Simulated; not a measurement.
# The band structure of WI₂O₂

A single layer of WI₂O₂ with a square cell, 5.4 Å from its lowest to its highest nuclei; a = 3.822 Å in the plane. The plot shows bands calculated with the PBE functional (a plane-wave cutoff of 420 eV and 7 × 7 × 1 k-points). Zero is the Fermi level.

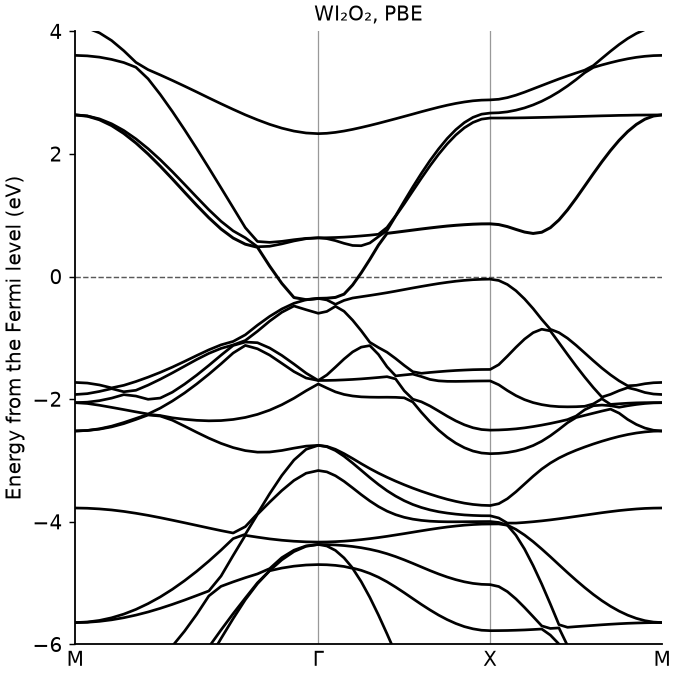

One band crosses the Fermi level on these lines, so there is no gap. It runs from −0.38 eV between Γ and M (about 5 % of the way from Γ) to 2.64 eV at M. Spin–orbit coupling is left out.

Cost of the run (SCF and bands, PBE, WI2O2, 5 atoms, k-mesh 7×7×1, cutoff 420 eV): 7.5 s of wall time on 4 threads of Arm Neoverse V2, shared host.
